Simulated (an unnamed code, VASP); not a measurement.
# C (Diamond) in two plane-wave programs

Aim: how closely do two programs agree when they are given the same cell, functional and k mesh?

Main program and level: unnamed code; plane waves, with VASP 6.6.1 beside it; G0W0 gap at PBE.

### 1. The structure

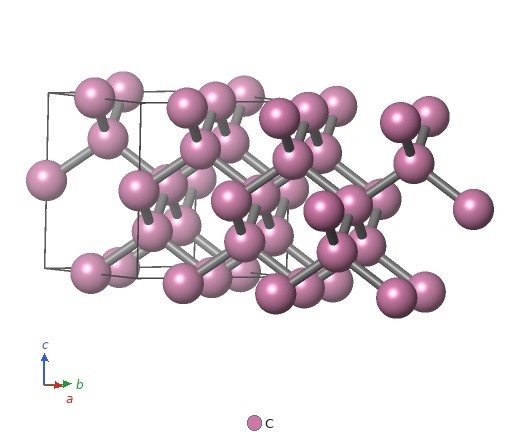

The cell as given, slightly off an axis (carbon pink). 3×1×1 cells are drawn. This picture shows the conventional cell, with its axes. Some periodic images of atoms are drawn too.

As a file:

```xyz
2
Lattice="0.0000 1.7834 1.7834 1.7834 0.0000 1.7834 1.7834 1.7834 0.0000" Properties=species:S:1:pos:R:3 pbc="T T T"
C     0.0000    0.0000    0.0000
C     0.8917    0.8917    0.8917
```

### 2. VASP: G0W0 gap, PBE

Quasiparticle shifts depend on high empty states and on the cores, so they are the hardest test of two PAW sets.

Lines of VASP's logs that name or quote its potential files are left out.

File INCAR:

```
SYSTEM = C
PREC = Accurate
ENCUT = 440
ISMEAR = 0
SIGMA = 0.01
LREAL = .FALSE.
GGA = PE
NBANDS = 88
ALGO = EVGW0
NELMGW = 1
ENCUTGW = 220
NOMEGA = 48
PRECFOCK = Fast
NBANDSGW = 16
LWAVE = .FALSE.
LCHARG = .FALSE.
```

File POSCAR:

```
C
1.0
    0.0000000000      1.7833700000      1.7833700000
    1.7833700000      0.0000000000      1.7833700000
    1.7833700000      1.7833700000      0.0000000000
C
2
Direct
    0.0000000000      0.0000000000      0.0000000000
    0.2500000000      0.2500000000      0.2500000000
```

File KPOINTS:

```
Automatic mesh
0
Gamma
8 8 8
0 0 0
```

The projector-augmented-wave data sets are C_GW (PBE family, release 64).

The run is started by

```bash
$ mpirun -np 8 vasp_std
```

Numbers of over 12 decimals in the logs are rounded to 6 here.

Output:

```text
[banner, memory and clock lines left out]
running    8 mpi-ranks, on    1 nodes
 distrk:  each k-point on    8 cores,    1 groups
 distr:  one band on    1 cores,    8 groups

 POSCAR found type information on POSCAR C
 POSCAR found :  1 types and       2 ions
|                                                                             |
|           W    W    AA    RRRRR   N    N  II  N    N   GGGG   !!!           |
|           W    W   A  A   R    R  NN   N  II  NN   N  G    G  !!!           |
|           W    W  A    A  R    R  N N  N  II  N N  N  G       !!!           |
|           W WW W  AAAAAA  RRRRR   N  N N  II  N  N N  G  GGG   !            |
|           WW  WW  A    A  R   R   N   NN  II  N   NN  G    G                |
|           W    W  A    A  R    R  N    N  II  N    N   GGGG   !!!           |
|                                                                             |
|     For optimal performance we recommend to set                             |
|       NCORE = 2 up to number-of-cores-per-socket                            |
|     NCORE specifies how many cores store one orbital (NPAR=cpu/NCORE).      |
|     This setting can greatly improve the performance of VASP for DFT.       |
|     The default, NCORE=1 might be grossly inefficient on modern             |
|     multi-core architectures or massively parallel machines. Do your        |
|     Unfortunately you need to use the default for GW and RPA                |
|     calculations (for HF NCORE is supported but not extensively tested      |
|     yet).                                                                   |
|                                                                             |

|                                                                             |
|           W    W    AA    RRRRR   N    N  II  N    N   GGGG   !!!           |
|           W    W   A  A   R    R  NN   N  II  NN   N  G    G  !!!           |
|           W    W  A    A  R    R  N N  N  II  N N  N  G       !!!           |
|           W WW W  AAAAAA  RRRRR   N  N N  II  N  N N  G  GGG   !            |
|           WW  WW  A    A  R   R   N   NN  II  N   NN  G    G                |
|           W    W  A    A  R    R  N    N  II  N    N   GGGG   !!!           |
|                                                                             |
|     The default for ENCUTGWSOFT is different in this version of VASP.       |
|     please manually set ENCUTGWSOFT =220 in the INCAR file.                 |
|                                                                             |

 LDA part: xc-table for (Slater+PW92), standard interpolation
 found WAVECAR, reading the header
 POSCAR, INCAR and KPOINTS ok, starting setup
 FFT: planning ... GRIDC
 FFT: planning ... GRID_SOFT
 FFT: planning ... GRID
 reading WAVECAR
 the WAVECAR file was read successfully
 initial charge from wavefunction

 The Fermi energy was updated, please check that it is located mid-gap
 values below the HOMO (VB) or above the LUMO (CB) will cause erroneous energies
 E-fermi :  11.8288

 calculate exact exchange contribution
 the WAVEDER file was read successfully
energies w=
    0.000    0.000    1.227    0.000    2.449    0.000    3.661    0.000
    4.860    0.000    6.041    0.000    7.203    0.000    8.344    0.000
    9.464    0.000   10.563    0.000   11.643    0.000   12.705    0.000
   13.752    0.000   14.786    0.000   15.812    0.000   16.831    0.000
   17.849    0.000   18.868    0.000   19.895    0.000   20.932    0.000
   21.987    0.000   23.063    0.000   24.168    0.000   25.310    0.000
   26.494    0.000   27.731    0.000   29.032    0.000   30.408    0.000
   31.873    0.000   33.447    0.000   35.149    0.000   37.005    0.000
   39.047    0.000   41.314    0.000   43.860    0.000   46.750    0.000
   50.070    0.000   53.940    0.000   58.521    0.000   64.044    0.000
   70.844    0.000   79.434    0.000   90.631    0.000  105.828    0.000
  127.608    0.000  161.348    0.000  220.425    0.000  349.874    0.000
 responsefunction array rank=      96
 LDA part: xc-table for (Slater+PW92), standard interpolation

 allocating   6 responsefunctions rank=    96
 shmem allocating  48 responsefunctions rank=    96
 response function shared by NCSHMEM nodes    1
 Doing            6  frequencies on each core in blocks of           48
NQ=   1    0.0000    0.0000    0.0000,
|.........|.........|.........|.........|.........|.........|.........|.........
 performed        425000 updates of chi_q(r,r)
 total number of BLAS operations         14.39 Gflops
NQ=   2    0.1250    0.0000    0.0000,
|.........|.........|.........|.........|.........|.........|.........|.........
 performed       1242000 updates of chi_q(r,r)
 total number of BLAS operations         53.15 Gflops
NQ=   3    0.2500    0.0000    0.0000,
|.........|.........|.........|.........|.........|.........|.........|.........
 performed       2059000 updates of chi_q(r,r)
 total number of BLAS operations         91.91 Gflops
NQ=   4    0.3750    0.0000    0.0000,
|.........|.........|.........|.........|.........|.........|.........|.........
 performed       2876000 updates of chi_q(r,r)
 total number of BLAS operations        130.67 Gflops
NQ=   5    0.5000    0.0000    0.0000,
|.........|.........|.........|.........|.........|.........|.........|.........
 performed       3535000 updates of chi_q(r,r)
 total number of BLAS operations        161.14 Gflops
NQ=   6    0.1250    0.1250    0.0000,
|.........|.........|.........|.........|.........|.........|.........|.........
 performed       4329000 updates of chi_q(r,r)
 total number of BLAS operations        202.85 Gflops
NQ=   7    0.2500    0.1250    0.0000,
|.........|.........|.........|.........|.........|.........|.........|.........
 performed       5720000 updates of chi_q(r,r)
 total number of BLAS operations        277.71 Gflops
NQ=   8    0.3750    0.1250    0.0000,
|.........|.........|.........|.........|.........|.........|.........|.........
 performed       7111000 updates of chi_q(r,r)
 total number of BLAS operations        358.14 Gflops
NQ=   9    0.5000    0.1250    0.0000,
|.........|.........|.........|.........|.........|.........|.........|.........
 performed       8502000 updates of chi_q(r,r)
 total number of BLAS operations        434.84 Gflops
NQ=  10   -0.3750    0.1250    0.0000,
|.........|.........|.........|.........|.........|.........|.........|.........
 performed       9893000 updates of chi_q(r,r)
 total number of BLAS operations        513.39 Gflops
NQ=  11   -0.2500    0.1250    0.0000,
|.........|.........|.........|.........|.........|.........|.........|.........
 performed      11284000 updates of chi_q(r,r)
 total number of BLAS operations        586.43 Gflops
NQ=  12   -0.1250    0.1250    0.0000,
|.........|.........|.........|.........|.........|.........|.........|.........
 performed      12405000 updates of chi_q(r,r)
 total number of BLAS operations        645.29 Gflops
NQ=  13    0.2500    0.2500    0.0000,
|.........|.........|.........|.........|.........|.........|.........|.........
 performed      13199000 updates of chi_q(r,r)
 total number of BLAS operations        690.14 Gflops
NQ=  14    0.3750    0.2500    0.0000,
|.........|.........|.........|.........|.........|.........|.........|.........
 performed      14590000 updates of chi_q(r,r)
 total number of BLAS operations        765.00 Gflops
NQ=  15    0.5000    0.2500    0.0000,
|.........|.........|.........|.........|.........|.........|.........|.........
 performed      15981000 updates of chi_q(r,r)
 total number of BLAS operations        841.69 Gflops
NQ=  16   -0.3750    0.2500    0.0000,
|.........|.........|.........|.........|.........|.........|.........|.........
 performed      17372000 updates of chi_q(r,r)
 total number of BLAS operations        925.96 Gflops
NQ=  17   -0.2500    0.2500    0.0000,
|.........|.........|.........|.........|.........|.........|.........|.........
 performed      18493000 updates of chi_q(r,r)
 total number of BLAS operations        997.01 Gflops
NQ=  18    0.3750    0.3750    0.0000,
|.........|.........|.........|.........|.........|.........|.........|.........
 performed      19287000 updates of chi_q(r,r)
 total number of BLAS operations       1046.24 Gflops
NQ=  19    0.5000    0.3750    0.0000,
|.........|.........|.........|.........|.........|.........|.........|.........
 performed      20678000 updates of chi_q(r,r)
 total number of BLAS operations       1130.51 Gflops
NQ=  20   -0.3750    0.3750    0.0000,
|.........|.........|.........|.........|.........|.........|.........|.........
 performed      21799000 updates of chi_q(r,r)
 total number of BLAS operations       1198.40 Gflops
NQ=  21    0.5000    0.5000    0.0000,
|.........|.........|.........|.........|.........|.........|.........|.........
 performed      22382000 updates of chi_q(r,r)
 total number of BLAS operations       1237.91 Gflops
NQ=  22    0.3750    0.2500    0.1250,
|.........|.........|.........|.........|.........|.........|.........|.........
 performed      23931000 updates of chi_q(r,r)
 total number of BLAS operations       1323.29 Gflops
NQ=  23    0.5000    0.2500    0.1250,
|.........|.........|.........|.........|.........|.........|.........|.........
 performed      25716000 updates of chi_q(r,r)
 total number of BLAS operations       1428.96 Gflops
NQ=  24   -0.3750    0.2500    0.1250,
|.........|.........|.........|.........|.........|.........|.........|.........
 performed      27163000 updates of chi_q(r,r)
 total number of BLAS operations       1510.69 Gflops
NQ=  25    0.5000    0.3750    0.1250,
|.........|.........|.........|.........|.........|.........|.........|.........
 performed      28712000 updates of chi_q(r,r)
 total number of BLAS operations       1594.03 Gflops
NQ=  26   -0.3750    0.3750    0.1250,
|.........|.........|.........|.........|.........|.........|.........|.........
 performed      30497000 updates of chi_q(r,r)
 total number of BLAS operations       1702.17 Gflops
NQ=  27   -0.2500    0.3750    0.1250,
|.........|.........|.........|.........|.........|.........|.........|.........
 performed      31944000 updates of chi_q(r,r)
 total number of BLAS operations       1791.87 Gflops
NQ=  28   -0.3750    0.5000    0.1250,
|.........|.........|.........|.........|.........|.........|.........|.........
 performed      33068000 updates of chi_q(r,r)
 total number of BLAS operations       1861.51 Gflops
NQ=  29   -0.2500    0.5000    0.2500,
|.........|.........|.........|.........|.........|.........|.........|.........
 performed      33851000 updates of chi_q(r,r)
 total number of BLAS operations       1905.73 Gflops
 resolving degeneracies of screened two electron integrals

 calculate QP shifts <psi_nk| G(iteration)W_0 |psi_nk>: iteration 1
 entering main loop
```

OUTCAR, selected parts (step 2):

```text
ion  position               nearest neighbor table
   1  0.000  0.000  0.000-   2 1.54   2 1.54   2 1.54   2 1.54
   2  0.250  0.250  0.250-   1 1.54   1 1.54   1 1.54   1 1.54

  LATTYP: Found a face centered cubic cell.
 ALAT       =     3.5667400000

 Subroutine GETGRP returns: Found 48 space group operations
 (whereof 24 operations were pure point group operations)

The static configuration has the point symmetry T_d .
 The point group associated with its full space group is O_h .

 Found     29 irreducible k-points:

   k-points           NKPTS =     29   k-points in BZ     NKDIM =    512   number of bands    NBANDS=     88

   dimension x,y,z NGX =    18 NGY =   18 NGZ =   18
   dimension x,y,z NGXF=    36 NGYF=   36 NGZF=   36

   ENCUT  =  440.0 eV  32.34 Ry    5.69 a.u.   4.31  4.31  4.31*2*pi/ulx,y,z

   NELECT =       8.0000    total number of electrons

  energy-cutoff  :      440.00
  volume of cell :       11.34
      direct lattice vectors                 reciprocal lattice vectors
     0.000000000  1.783370000  1.783370000    -0.280368067  0.280368067  0.280368067
     1.783370000  0.000000000  1.783370000     0.280368067 -0.280368067  0.280368067
     1.783370000  1.783370000  0.000000000     0.280368067  0.280368067 -0.280368067

 k-points in reciprocal lattice and weights: Automatic mesh
   0.00000000  0.00000000  0.00000000       0.002
   0.12500000  0.00000000  0.00000000       0.016
   0.25000000  0.00000000  0.00000000       0.016
   0.37500000  0.00000000  0.00000000       0.016
   0.50000000  0.00000000  0.00000000       0.008
   0.12500000  0.12500000  0.00000000       0.012
   0.25000000  0.12500000  0.00000000       0.047
   0.37500000  0.12500000  0.00000000       0.047
   0.50000000  0.12500000  0.00000000       0.047
[...]
-0.37500000  0.50000000  0.12500000       0.023
  -0.25000000  0.50000000  0.25000000       0.012

 E-fermi :  11.8288

 QP shifts <psi_nk| G(iteration)W_0 |psi_nk>: iteration 1
 for sc-GW calculations column KS-energies equals QP-energies in previous step
 and V_xc(KS)=  KS-energies - (<T + V_ion + V_H > + <T+V_H+V_ion>^1  + <V_x>^1)
 k-point   1 :       0.0000    0.0000    0.0000
  band No.  KS-energies  QP-energies   sigma(KS)   V_xc(KS)     V^pw_x(r,r')   Z            occupation Imag(sigma)
      1     -11.7117     -13.4741     -17.1118     -14.7761     -25.4254       0.7545       2.0000       1.4568
      2       9.7616       8.9935     -17.7256     -16.7959     -19.1036       0.8261       2.0000       0.0760
      3       9.7616       8.9935     -17.7256     -16.7959     -19.1036       0.8261       2.0000       0.0760
      4       9.7616       8.9935     -17.7256     -16.7959     -19.1036       0.8261       2.0000       0.0760
      5      15.3547      16.3548     -14.3048     -15.5208      -9.3836       0.8224       0.0000      -0.0955
      6      15.3547      16.3548     -14.3048     -15.5208      -9.3836       0.8224       0.0000      -0.0955
      7      15.3547      16.3548     -14.3048     -15.5208      -9.3836       0.8224       0.0000      -0.0955
      8      23.0803      23.9268     -15.2858     -16.3860      -7.8137       0.7694       0.0000      -0.2434
    ...

 k-point   2 :       0.1250    0.0000    0.0000
  band No.  KS-energies  QP-energies   sigma(KS)   V_xc(KS)     V^pw_x(r,r')   Z            occupation Imag(sigma)
      1     -11.2797     -13.0235     -17.1123     -14.8062     -25.3167       0.7562       2.0000       1.4005
      2       7.3575       6.4211     -17.3954     -16.2502     -19.4024       0.8177       2.0000       0.0936
      3       9.1125       8.3159     -17.5996     -16.6329     -19.1340       0.8240       2.0000       0.0794
      4       9.1125       8.3159     -17.5996     -16.6329     -19.1340       0.8240       2.0000       0.0794
      5      16.2139      17.2528     -14.4187     -15.6866      -9.2618       0.8193       0.0000      -0.1034
      6      16.2139      17.2528     -14.4187     -15.6866      -9.2618       0.8193       0.0000      -0.1034
      7      16.6402      17.5992     -14.5652     -15.7367      -9.3682       0.8186       0.0000      -0.1060
      8      23.4503      24.3535     -15.1051     -16.2794      -7.5610       0.7691       0.0000      -0.2551
    ...

 k-point   3 :       0.2500    0.0000    0.0000
  band No.  KS-energies  QP-energies   sigma(KS)   V_xc(KS)     V^pw_x(r,r')   Z            occupation Imag(sigma)
      1      -9.9971     -11.6823     -17.1304     -14.9045     -25.0002       0.7571       2.0000       1.2312
      2       3.1782       1.9421     -17.2370     -15.6802     -20.6326       0.7940       2.0000       0.1588
      3       8.0195       7.1411     -17.5532     -16.4813     -19.4555       0.8195       2.0000       0.0892
      4       8.0195       7.1411     -17.5532     -16.4813     -19.4555       0.8195       2.0000       0.0892
      5      17.5539      18.6605     -14.3267     -15.6847      -8.7369       0.8149       0.0000      -0.1200
      6      17.5539      18.6605     -14.3267     -15.6847      -8.7369       0.8149       0.0000      -0.1200
      7      17.9062      18.7678     -14.6291     -15.6890      -8.9875       0.8129       0.0000      -0.1243
      8      24.3944      25.4062     -14.4316     -15.7457      -6.7307       0.7699       0.0000      -0.2870
    ...

 k-point   4 :       0.3750    0.0000    0.0000
  band No.  KS-energies  QP-energies   sigma(KS)   V_xc(KS)     V^pw_x(r,r')   Z            occupation Imag(sigma)
      1      -7.9315      -9.5380     -17.2476     -15.1168     -24.5511       0.7540       2.0000       0.9648
      2      -0.9090      -2.2991     -17.0157     -15.2061     -21.7899       0.7682       2.0000       0.2916
      3       7.2434       6.2948     -17.5896     -16.4280     -19.7785       0.8167       2.0000       0.0975
      4       7.2434       6.2948     -17.5896     -16.4280     -19.7785       0.8167       2.0000       0.0975
      5      18.1512      19.2463     -13.9978     -15.3418      -8.2540       0.8148       0.0000      -0.1270
      6      18.1512      19.2463     -13.9978     -15.3418      -8.2540       0.8148       0.0000      -0.1270
      7      18.4542      19.2203     -14.7057     -15.6506      -8.8460       0.8107       0.0000      -0.1346
      8      25.2286      26.2287     -13.3378     -14.6259      -5.6276       0.7764       0.0000      -0.3113
    ...

[... 4 further parts left out ...]
```

(Part 1 of 2 ends here.)

[Lines on the potential files, build, host, timing and source positions are cut from VASP's logs without a mark.]

[Logs are printed without paths, hosts, clocks, repeated set-up lines and the standing remarks that a program may print on its own settings, such as how far it seeks lower states.]

[Hosts, paths, dates, database ids (printed as entryN), source tags and the programs' standing remarks are cut or masked in the printed files.]
